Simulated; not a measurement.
# From LDA to G0W0: MoSeS (2H monolayer)

How far does one-shot GW move the LDA gap of MoSeS (2H monolayer)?

Calculated with an electronic-structure code; LDA, then G0W0 on it, plane waves, PAW.

**Experimental background.**

- Gap 1.755 eV: optical gap, A-exciton transition energy from PL; photoluminescence; 77 K; monolayer (exfoliated MoSe2 monolayer thermally sulfurized at 800 C) on SiO2/Si (“Lifetime of Excitons in Janus Monolayer MoSSe Prepared from Exfoliated MoSe2”, 2021, arxiv:2112.11211).

**1. Starting point**

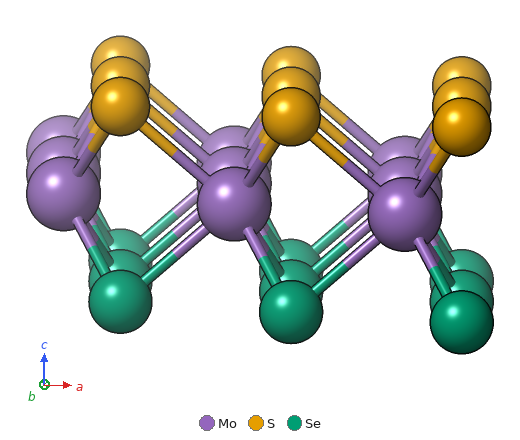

Start, viewed nearly edge on; molybdenum purple, sulfur orange, selenium teal. 3×3×1 cells are drawn.

The cell holds 3 atoms: 1 Mo, 1 S and 1 Se. Cell: a = 3.252 Å, b = 3.252 Å, c = 33.700 Å, α = 90.0°, β = 90.0°, γ = 120.0°. It derives from Mo1S1Se1. Vacuum lies along c.

The start is a generated structure, not a measured one. The Coulomb interaction is cut off across the vacuum.

The logs state that the PAW files were generated under PBE.

**2. Relaxation**

The structure is relaxed first.

This step: DFT, LDA, plane waves, PAW; PAW set soft_1.

Contents of input.yaml:

```yaml
crystal:
  lattice:
    - [3.2525, 0.0, 0.0]
    - [-1.62625, 2.8167476258, 0.0]
    - [0.0, 0.0, 33.7]
  atoms:
    - { symbol: Mo, position: [0.3333333333, 0.6666666667, 0.5] }
    - { symbol: S, position: [0.6666666667, 0.3333333333, 0.5480712166] }
    - { symbol: Se, position: [0.6666666667, 0.3333333333, 0.4519287834] }
  periodic: [true, true, false]
kpoints:
  mp_grid: { grid: [9, 9, 1] }
hamiltonian:
  xc: lda
  pseudopotentials: { kind: paw, paw: { folder: soft_1 }, xc_functional: pbe }
scf:
  occupations: { method: fermi_dirac, width: 0.02 }
relax:
  f_tol: 0.01
  max_steps: 100
  cell: {}
```

Command:

```bash
> dft run input.yaml --threads 2 --pin off --max-ram 92160MiB --backend cuda --events-out ev --progress --plain --runs-dir out --devices 1 --max-vram 13GiB
```

Numbers of over 12 decimals in the logs are rounded to 6 here.

The log of the run:

```text
GPUs: using 1 of 1 available (devices: 1).
Engine: dft, x86_64-unknown-linux-gnu
Pseudopotentials: kind: paw
Pseudopotential: Mo, paw, valence charge 14, recommended cutoff 420 eV (normal), soft_1/Mo.paw
Pseudopotential: S, paw, valence charge 6, recommended cutoff 420 eV (normal), soft_1/S.paw
Pseudopotential: Se, paw, valence charge 16, recommended cutoff 420 eV (normal), soft_1/Se.paw
Functional definition: SPW92
  exchange = slater_x
  correlation = pw_c
device memory: the entry about to start is reckoned to put 1.7 GiB on a device that reports 43.4 GiB free (of which the cap on the GPU budget leaves the run 13.0 GiB)
GPU FFT provider: cuFFT
GPU libraries: cuBLAS 13.8.2, cuFFT 12.4.0, cuSOLVER 12.3.4
Crystal: 3 atoms, lattice volume = 308.742 Å³
Basis set: ecut = 420 eV, 6161 PW (Γ)
Bands: 22, of which v1, the nominal top of the filled ones, is band 18 counted from 1 (17 counted from 0)
Symmetry: 6 space group operations
Space group: P3m1 (ITA 156), of the structure as read, at distance tolerance 6.8e-5 Å
k-points: 12 of 81 (time reversal used)
Non-local potential: Mo, projectors of the file, l = 0: 3, l = 1: 2, l = 2: 2, l = 3: 1
Non-local potential: S, projectors of the file, l = 0: 2, l = 1: 2, l = 2: 1
Non-local potential: Se, projectors of the file, l = 0: 2, l = 1: 2, l = 2: 3, l = 3: 1
PAW form: soft (Blöchl's): semilocal exchange-correlation on the pseudo side does not see the compensation charge
PAW frozen core: Mo, regenerated for the run's functional, and the local potential with it (the file was generated under x = pbe(κ = 0.804, μ = 0.219515), c = pbe(β = 0.066725))
PAW frozen core: S, regenerated for the run's functional, and the local potential with it (the file was generated under x = pbe(κ = 0.804, μ = 0.219515), c = pbe(β = 0.066725))
PAW frozen core: Se, regenerated for the run's functional, and the local potential with it (the file was generated under x = pbe(κ = 0.804, μ = 0.219515), c = pbe(β = 0.066725))
PAW one-centre angular grid: Mo, 590 points (default); XC on 64 Gauss nodes
PAW one-centre angular grid: S, 110 points (default); XC on 64 Gauss nodes
PAW one-centre angular grid: Se, 590 points (default); XC on 64 Gauss nodes
Initial density: superposition of atomic densities (neutral atoms: chi_scale 0, normalization atom)
Initial wavefunctions: pseudopotential atomic-orbital guess
GPU buffer pool allocated for 138240 grid points (all kernels)
GPU transforms: local potential and band sums: pruned to the plane-wave sphere, on 24×24×225
Functional: x = slater, c = lda
SCF iter   1: F=—  HF=-11099.313824 eV  |F-HF|=—  |Δ(HF+E_count)|=         —  Δρ=3.47e-2  dr2=5.84e0  ethr=3.10e-3  ⟨swp⟩=17.8  Hψ=2447  notcnv=0
preconditioner: auto → Resta (q_TF=auto, 1.907 Å⁻¹)  ε∞=2.1  [insulator: Δε(μ)=1.735 eV  Ē_g=8.546 eV  σ=0.020 eV  W_gap=1.00  n_scr=20 (ndim 8)  ℏωp=9.0 eV  f_vac=0.784  D(μ)=0.00/eV (n_scr^D=0)  ε∞_Penn≈2.1  vacuum switching on, ρ_ref=5.3e-3 e/Å³]
SCF iter   2: F=—  HF=-11099.105326 eV  |F-HF|=—  |Δ(HF+E_count)|=   2.08e-1  Δρ=3.10e-2  dr2=9.86e0  ethr=3.10e-3  ⟨swp⟩=4.6  Hψ=857  notcnv=0
SCF iter   3: F=—  HF=-11098.048789 eV  |F-HF|=—  |Δ(HF+E_count)|=    1.06e0  Δρ=1.07e-2  dr2=5.33e-1  ethr=3.10e-3  ⟨swp⟩=4.2  Hψ=709  notcnv=0
SCF iter   4: F=—  HF=-11097.994764 eV  |F-HF|=—  |Δ(HF+E_count)|=   5.40e-2  Δρ=5.20e-3  dr2=5.22e-1  ethr=1.48e-3  ⟨swp⟩=4.2  Hψ=593  notcnv=0
SCF iter   5: F=—  HF=-11097.945748 eV  |F-HF|=—  |Δ(HF+E_count)|=   4.90e-2  Δρ=2.15e-3  dr2=1.08e-2  ethr=1.45e-3  ⟨swp⟩=2.6  Hψ=365  notcnv=0
SCF iter   6: F=—  HF=-11097.946336 eV  |F-HF|=—  |Δ(HF+E_count)|=   5.87e-4  Δρ=8.28e-4  dr2=4.65e-3  ethr=3.01e-5  ⟨swp⟩=3.7  Hψ=697  notcnv=0
SCF iter   7: F=—  HF=-11097.945675 eV  |F-HF|=—  |Δ(HF+E_count)|=   6.60e-4  Δρ=3.54e-4  dr2=5.95e-4  ethr=1.29e-5  ⟨swp⟩=3.4  Hψ=615  notcnv=0
SCF iter   8: F=—  HF=-11097.945600 eV  |F-HF|=—  |Δ(HF+E_count)|=   7.52e-5  Δρ=1.27e-4  dr2=5.52e-5  ethr=1.65e-6  ⟨swp⟩=4.0  Hψ=593  notcnv=0
SCF iter   9: F=—  HF=-11097.945660 eV  |F-HF|=—  |Δ(HF+E_count)|=   5.99e-5  Δρ=3.69e-5  dr2=5.57e-6  ethr=1.53e-7  ⟨swp⟩=3.3  Hψ=466  notcnv=0
SCF iter  10: F=-11097.945659 eV  HF=-11097.945659 eV  |F-HF|=5.31e-8  |Δ(HF+E_count)|=   9.22e-7  Δρ=4.36e-6  dr2=6.05e-8  ethr=2.78e-10  ⟨swp⟩=7.1  Hψ=1724  notcnv=0
SCF 1 converged in 10 iterations: F = -11097.945659 eV  dr2 = 6.05e-8
  greatest PAW one-centre occupation: 1.000 electrons in one spin orbital (limit 2), on the Se atom at site 2 (counted from 0), in its partial waves of l = 2
relax step   1: F+E_penalty+E_count = -11097.94565923 eV  Δ(F+E_penalty+E_count) = +0.000e0 eV  max|allowed force component| = 2.282e0 eV/Å  Δτ_max = 0.0000 Å  P = -4.335 N/m  Ω = 308.742 Å³  fix = [c, alpha, beta]  reactions: c +0.000 N/m  (10 SCF iters, dr2 threshold 1.00e-7 eV, accepted)
[...]
relax step   2: F+E_penalty+E_count = -11098.09265726 eV  Δ(F+E_penalty+E_count) = -1.470e-1 eV  max|allowed force component| = 1.124e0 eV/Å  Δτ_max = 0.0813 Å  P = +0.701 N/m  Ω = 295.103 Å³  energy of the carried Pulay correction = +4.633e-4 eV  fix = [c, alpha, beta]  reactions: c +0.000 N/m  (10 SCF iters, dr2 threshold 3.00e-7 eV, accepted)
[...]
relax step   3: F+E_penalty+E_count = -11098.11544538 eV  Δ(F+E_penalty+E_count) = -2.279e-2 eV  max|allowed force component| = 1.875e-1 eV/Å  Δτ_max = 0.0340 Å  P = -0.105 N/m  Ω = 294.781 Å³  energy of the carried Pulay correction = +4.745e-4 eV  fix = [c, alpha, beta]  reactions: c -0.000 N/m  (8 SCF iters, dr2 threshold 3.00e-7 eV, accepted)
[...]
relax step   4: F+E_penalty+E_count = -11098.11639488 eV  Δ(F+E_penalty+E_count) = -9.495e-4 eV  max|allowed force component| = 8.353e-2 eV/Å  Δτ_max = 0.0107 Å  P = +0.205 N/m  Ω = 295.039 Å³  energy of the carried Pulay correction = +4.655e-4 eV  fix = [c, alpha, beta]  reactions: c +0.000 N/m  (8 SCF iters, dr2 threshold 3.00e-7 eV, accepted)
[...]
relax step   5: F+E_penalty+E_count = -11098.11662856 eV  Δ(F+E_penalty+E_count) = -2.337e-4 eV  max|allowed force component| = 1.449e-3 eV/Å  Δτ_max = 0.0029 Å  P = +0.002 N/m  Ω = 295.365 Å³  energy of the carried Pulay correction = +4.542e-4 eV  fix = [c, alpha, beta]  reactions: c +0.000 N/m  (6 SCF iters, dr2 threshold 3.00e-7 eV, accepted)
[...]
relax step   6: F+E_penalty+E_count = -11098.11618809 eV  Δ(F+E_penalty+E_count) = +4.405e-4 eV  max|allowed force component| = 1.475e-3 eV/Å  Δτ_max = 0.0000 Å  P = +0.001 N/m  Ω = 295.365 Å³  fix = [c, alpha, beta]  reactions: c +0.000 N/m  stress off target by 1.40e-3 N/m on what of the cell is left free  SCF on the basis re-selected at this cell (its energy is not comparable with the rows above)  (9 SCF iters)
basis re-selected at this cell: Δ(F+E_penalty+E_count) = +4.405e-4 eV, ΔP = -0.000 N/m vs the last step (what re-selecting the basis moved, of the pressure what is left beyond the Pulay correction that the steps carried, after the strain that the cell walked since its last selection, with what the two solves' SCF thresholds leave and, on support functions, any second-order correction that the steps lacked; it is no m [...]
SCF converged after 9 iterations
Free energy (F): -11098.116188 eV
Harris-Foulkes:  -11098.116188 eV  (|F-HF|=8.00e-11)
Internal energy: -11098.116188 eV  (E = F + TS)
E sigma→0 (E₀):  -11098.116188 eV
Fermi energy:    -5.008495 eV
--- Per-component energies (eV) ---
  E_band       = -1106.864572
  E_kinetic    = 642.975718
  E_local      = -96607.451567  (includes V_loc(G=0)·N_el)
  E_nonlocal   = -161.335174
  E_hartree    = 47890.589774
  E_xc         = -349.519088
  E_vxc        = -394.608810  (∫ρ·V_xc dr)
  E_paw        = -5722.575535  (= ΣΔE_a)
  E_vpaw       = -367.623978  (= ΣTr[D̂ρ^β])
  E_aug_tail   = -0.000323  (compensation charges beyond the density's cutoff)
  E_ewald      = 43206.356633
  E_core_change = 2.843373  (= ΣΔE_core)
  E_smearing   = -0.000000  (= −TS)
  E_closure    = 0.000000  (closes the sum)
  Σ components = -11098.116188   (vs F -11098.116188, Δ=0.00e0)
--- Forces (eV/Å), atoms counted from 1 ---
  atom   1  Mo     0.00000000    -0.00000000     0.00184606
  atom   2  S      0.00000000     0.00000000    -0.00037436
  atom   3  Se     0.00000000     0.00000000    -0.00035768
  max |Σ_I F_I| component: 1.11e-3 eV/Å
--- 2D stress c σ (N/m, compression-positive) ---
        0.001403       0.000000       0.000000
       -0.000000       0.001403       0.000000
        0.000000       0.000000       0.000000
  P = ½ c Tr σ = 0.0014 N/m
--- Band table (eV; the first three rows and the last of 12) ---
  k-point 0: bands = [... 14 lower, -7.9103, -7.0342, -7.0342, -5.9818, -2.8567, -2.8567, -2.4849, -2.4849]
  k-point 1: bands = [... 14 lower, -8.2138, -7.2723, -6.9343, -6.0281, -3.2392, -3.0865, -2.7989, -2.5055]
  k-point 2: bands = [... 14 lower, -8.1837, -7.3732, -7.1870, -6.4318, -3.8822, -3.2583, -3.0309, -1.9944]
  k-point 11: bands = [... 14 lower, -9.3457, -8.8652, -8.0124, -5.8843, -4.1289, -3.0266, -2.3165, -0.8974]
--- Relaxed structure (5 steps of the walk, 5 accepted, 1 SCFs on fresh bases) ---
  F+E_penalty+E_count = -11098.11618809 eV   max|allowed force component| = 1.475e-3 eV/Å   (the final SCF, on the basis selected at the relaxed cell)
  cell:  # Å, volume = 295.3651 Å³
    - [3.181261, 0, 0]
    - [-1.590631, 2.755053, 0]
    - [0, 0, 33.7]
  atoms:
    - { symbol: Mo, position: [0.333333, 0.666667, 0.501693] }
    - { symbol: S, position: [0.666667, 0.333333, 0.546763] }
    - { symbol: Se, position: [0.666667, 0.333333, 0.451544] }
```

Run time: 18 s. Hardware: 1 × NVIDIA H100 80GB HBM3 (shared by 6 runs) with 2 threads of AMD EPYC 7R13 (Zen 3), shared host; peak memory 0.99 GiB; 18 s of CPU time.

The steps of the relaxation:

```tsv
step	energy less that of the first step (eV)	largest force component (eV/Å)	volume (Å³)
1	0.0000	2.2820	308.74
2	-0.1470	1.1240	295.10
3	-0.1698	0.1875	294.78
4	-0.1707	0.0835	295.04
5	-0.1710	0.0014	295.37
6*	-0.1705	0.0015	295.37
```

Relaxation steps marked * repeat the geometry before them on a plane-wave basis chosen anew for their cell, so energy and pressure can jump there.

Forces are held to the 6 operations that the run works with; a distortion that breaks them can't arise in this run.

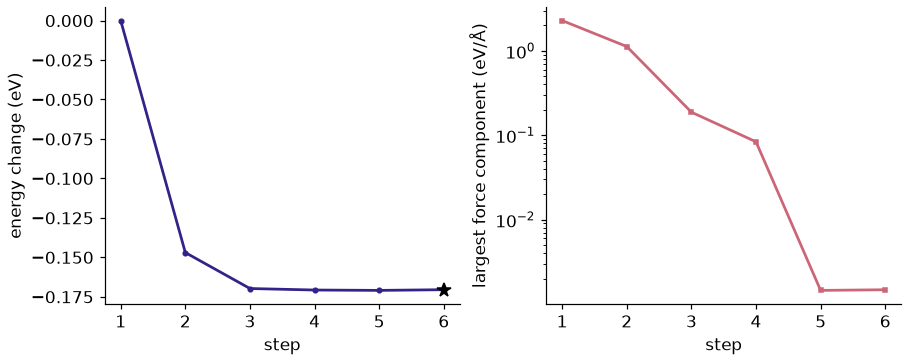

Energy and largest force along the relaxation. Stars mark steps on a basis chosen anew.

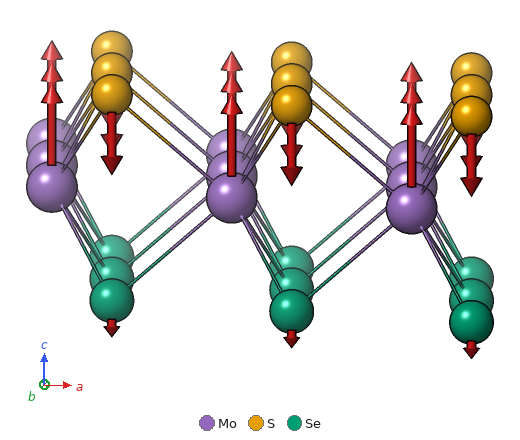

Displacements in the relaxation, exaggerated, measured against the changing cell; the longest in the cell stands for 0.06 Å. 3×3×1 cells are drawn.

```tsv
cell as run	before	after	change
a (Å)	3.252	3.181	-2.2 %
b (Å)	3.252	3.181	-2.2 %
```

The atoms that moved most (Å, along periodic axes as changes of fractional coordinates times the final cell, across vacuum about the mean position):

```tsv
atom	dx	dy	dz	length
Mo1	0.000	0.000	0.057	0.057
S2	0.000	0.000	-0.044	0.044
Se3	0.000	0.000	-0.013	0.013
```

Final coordinates:

```xyz
3
Lattice="3.1813 0.0000 0.0000 -1.5906 2.7551 0.0000 0.0000 0.0000 33.7000" Properties=species:S:1:pos:R:3
Mo    0.0000    1.8367   16.9071
S     1.5906    0.9184   18.4259
Se    1.5906    0.9184   15.2170
```

The program's warnings for this run: band table not solved further.

**3. The LDA band structure**

Levels along a band path and on the mesh show where this functional puts the band edges.

The cell differs from the one that the last finished run ended in (c 33.700 → 29.600 Å).

Contents of input.yaml:

```yaml
crystal:
  lattice:
    - [3.1812611196, 0.0, 0.0]
    - [-1.5906305598, 2.7550529456, 0.0]
    - [0.0, 0.0, 29.6]
  atoms:
    - { symbol: Mo, position: [0.3333333333, 0.6666666667, 0.502891074] }
    - { symbol: S, position: [0.6666666667, 0.3333333333, 0.5542045158] }
    - { symbol: Se, position: [0.6666666667, 0.3333333333, 0.4457954842] }
  periodic: [true, true, false]
kpoints:
  mp_grid: { grid: [9, 9, 1] }
  band_path:
    path:
      - [0, 0, 0]
      - [0.5, 0, 0]
      - [0.3333333333333, 0.3333333333333, 0]
      - [0, 0, 0]
    npoints: 10
hamiltonian:
  xc: lda
  pseudopotentials: { kind: paw, paw: { folder: soft_1 }, xc_functional: pbe }
scf:
  occupations: { method: fermi_dirac, width: 0.02 }
  n_extra_bands: 5
output:
  eigenvalues: true
  forces: true
  stress: true
  write_density: true
  write_potential: true
  elf: true
  volumetric_format: npy
```

The log of the run:

```text
[...]
GPUs: using 1 of 1 available (devices: 1).
[...]
GPU FFT provider: cuFFT
GPU libraries: cuBLAS 13.8.2, cuFFT 12.4.0, cuSOLVER 12.3.4
Crystal: 3 atoms, lattice volume = 259.430 Å³
Basis set: ecut = 420 eV, 5079 PW (Γ)
Bands: 23, of which v1, the nominal top of the filled ones, is band 18 counted from 1 (17 counted from 0)
Symmetry: 6 space group operations
[...]
k-points: 12 of 81 (time reversal used)
[...]
GPU buffer pool allocated for 115200 grid points (all kernels)
[...]
SCF iter   1: F=—  HF=-11099.384918 eV  |F-HF|=—  |Δ(HF+E_count)|=         —  Δρ=3.61e-2  dr2=4.91e0  ethr=3.10e-3  ⟨swp⟩=18.6  Hψ=2633  notcnv=0
[...]
SCF iter  10: F=-11098.116164 eV  HF=-11098.116164 eV  |F-HF|=5.37e-9  |Δ(HF+E_count)|=   6.22e-8  Δρ=2.53e-6  dr2=3.39e-8  ethr=2.78e-10  ⟨swp⟩=25.7  Hψ=3308  notcnv=0
SCF 1 converged in 10 iterations: F = -11098.116164 eV  dr2 = 3.39e-8
[...]
NSCF: frozen V_eff on 31 k-points, pencils in batches of 32, up to order 104
WARN: The output density's exchange-correlation potential varies sharply where the density is thin. Do not read a vacuum level from v_tot or v_xc, or from such a field of the output density. On a cell that repeats whose density bears no net charge and no dipole along the vacuum's axis use v_es (v_loc + v_h of the components); under efield.dipole_correction with no amplitude use v_es + v_field, which holds any externa [...]
SCF converged after 10 iterations
Free energy (F): -11098.116164 eV
[...]
Internal energy: -11098.116164 eV  (E = F + TS)
E sigma→0 (E₀):  -11098.116164 eV
Fermi energy:    -5.008939 eV
[...]
--- Forces (eV/Å), atoms counted from 1 ---
  atom   1  Mo     0.00000000     0.00000000     0.00169653
  atom   2  S      0.00000000    -0.00000000    -0.00155483
  atom   3  Se     0.00000000    -0.00000000    -0.00011300
  max |Σ_I F_I| component: 2.87e-5 eV/Å
--- 2D stress c σ (N/m, compression-positive) ---
        0.001358      -0.000000       0.000000
        0.000000       0.001358       0.000000
        0.000000       0.000000       0.000000
  P = ½ c Tr σ = 0.0014 N/m
--- Band table (eV; the first three rows and the last of 12) ---
  k-point 0: bands = [... 14 lower, -7.9108, -7.0346, -7.0346, -5.9822, -2.8571, -2.8571, -2.4854, -2.4854, ... 1 higher]
  k-point 1: bands = [... 14 lower, -8.2142, -7.2727, -6.9348, -6.0285, -3.2396, -3.0869, -2.7993, -2.5060, ... 1 higher]
  k-point 2: bands = [... 14 lower, -8.1841, -7.3737, -7.1875, -6.4322, -3.8826, -3.2588, -3.0314, -1.9948, ... 1 higher]
  k-point 11: bands = [... 14 lower, -9.3461, -8.8656, -8.0128, -5.8848, -4.1294, -3.0270, -2.3169, -0.8978, ... 1 higher]
```

Run time: 15 s. Hardware: 1 × NVIDIA H100 80GB HBM3 (shared by 6 runs) with 2 threads; peak memory 0.99 GiB.

Numbers from this step:

```
filled bands                    : 18
gap                             : 1.755 eV
valence top at                  : K
conduction bottom at            : K
least direct gap                : 1.755 eV
cell height                     : 29.60 Å
thickness between outer atoms   : 3.209 Å
ionisation potential (top face) : 6.249 eV
electron affinity (top face)    : 4.494 eV
```

Over mesh and path the gap is 1.755 eV, direct, at k = (0.333, 0.333, 0.000). The program's warnings for this run: xc potential rough in thin density.

Electronic bands along the path, in eV, zero at the top of the highest nominally filled band:

```tsv
point	band 15	band 16	band 17	band 18	band 19	band 20	band 21	band 22
Γ	-2.03	-1.15	-1.15	-0.10	3.03	3.03	3.40	3.40
M	-3.02	-1.93	-0.63	-0.62	2.30	2.70	3.83	4.45
K	-3.46	-2.98	-2.13	0.00	1.76	2.86	3.57	4.99
Γ	-2.03	-1.15	-1.15	-0.10	3.03	3.03	3.40	3.40
```

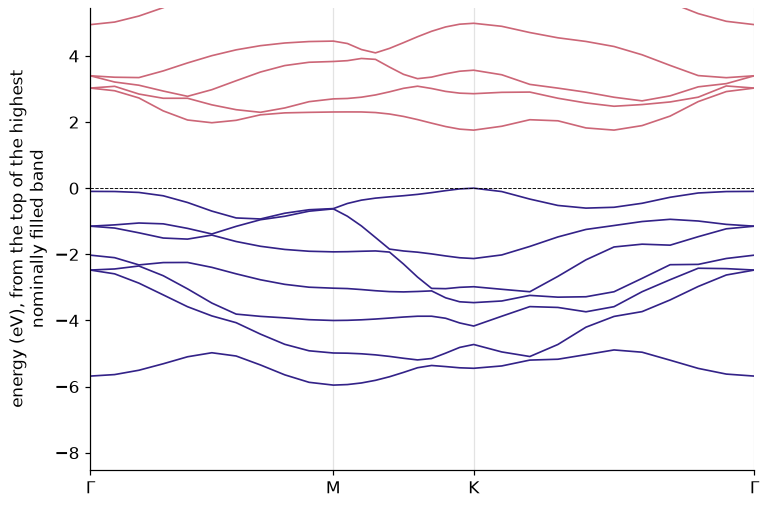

Electronic bands along the path; lines of filled and empty bands in two colours.

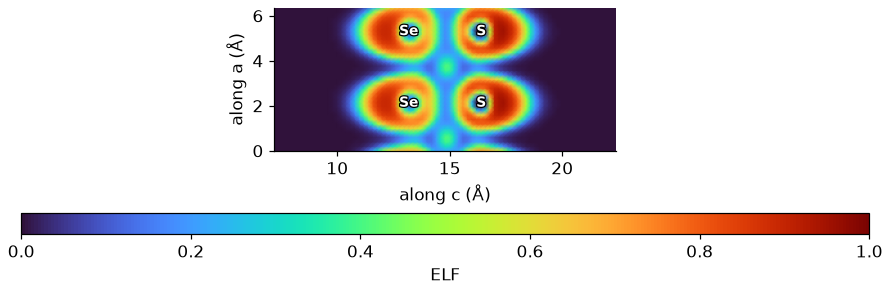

ELF in the ca plane at fractional y = 0.333, with atoms of S and Se within 0.2 Å of it. It is the smooth field of the valence electrons, not physical close to the nuclei. The far vacuum is left out of the map.

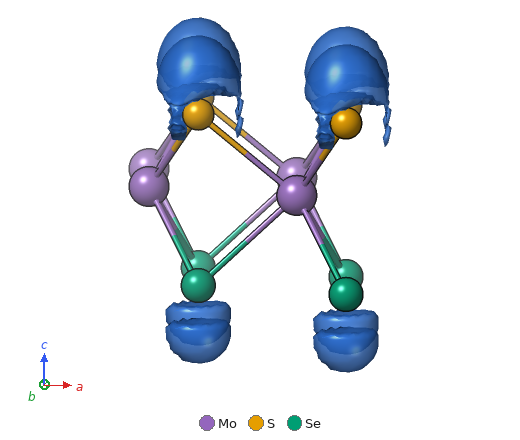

Surface of ELF = 0.85. 2×2×1 cells are drawn.

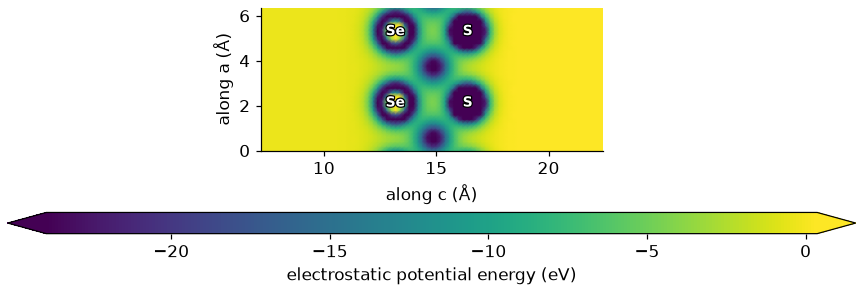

Electrostatic potential energy in the ca plane at fractional y = 0.333, with atoms of S and Se within 0.2 Å of it. With pseudopotentials it is smooth inside the atoms' cores, unlike the true potential. The far vacuum is left out of the map.

(Continued in part 2 of 2.)

[Paths, hosts, dates, memory and timing lines, banners, echoed tables and standing remarks are left out of the program output.]

[Logs are printed without paths, hosts, clocks, repeated set-up lines and the standing remarks that a program may print on its own settings, such as how far it seeks lower states.]

[Runs of the session that timed out or met a known fault of the program may be left out.]

[Cells called generated may have been cut or substituted from an entry of the Crystallography Open Database or the Materials Project.]

[Hosts, paths, dates, database ids (printed as entryN), source tags and the programs' standing remarks are cut or masked in the printed files.]
